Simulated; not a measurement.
# Be on the Mg site in MgF₂: how the atoms around it move

Be on the Mg site in MgF₂, a crystal with space group P4₂/mnm: charge state +1, in a supercell of 72 atoms whose total spin moment was set to 1 μB. The atoms were relaxed with PBEsol.

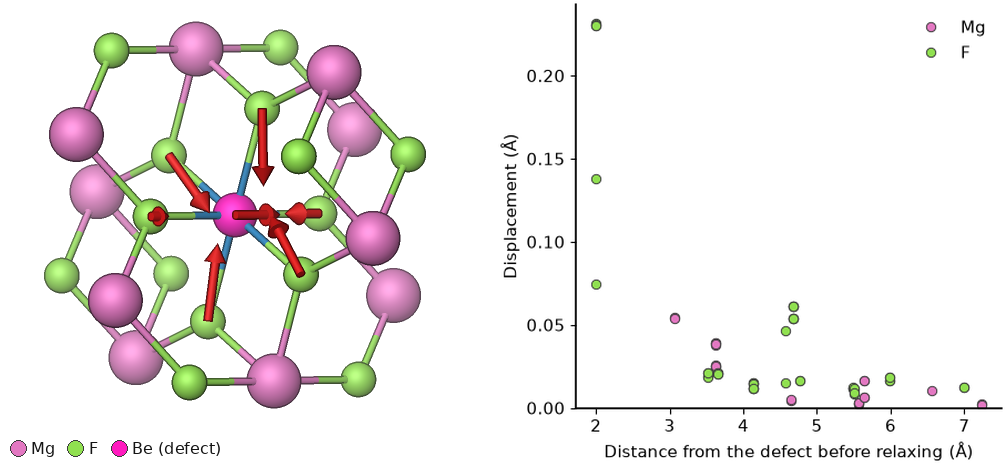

Left: the surroundings of the defect before relaxing, with arrows 6 times as long as the displacements. Right: how far each other atom moves.

The nearest neighbours of the Be atom are six F. Some of them move toward it and others away: F from 1.99–2.00 Å to 1.68–2.09 Å. Be itself leaves the site's centre by 0.18 Å. The largest displacement of another atom is 0.23 Å; beyond 4.6 Å, half the shortest distance between a defect and its periodic image, no atom moves by more than 0.07 Å.

Measured cost: 11 min on 4 threads of Arm Neoverse V2, shared host (relaxation of atoms, PBEsol, spin-polarised, Mg23BeF48, 72 atoms, charge +1, k-mesh 1×1×1, cutoff 420 eV).
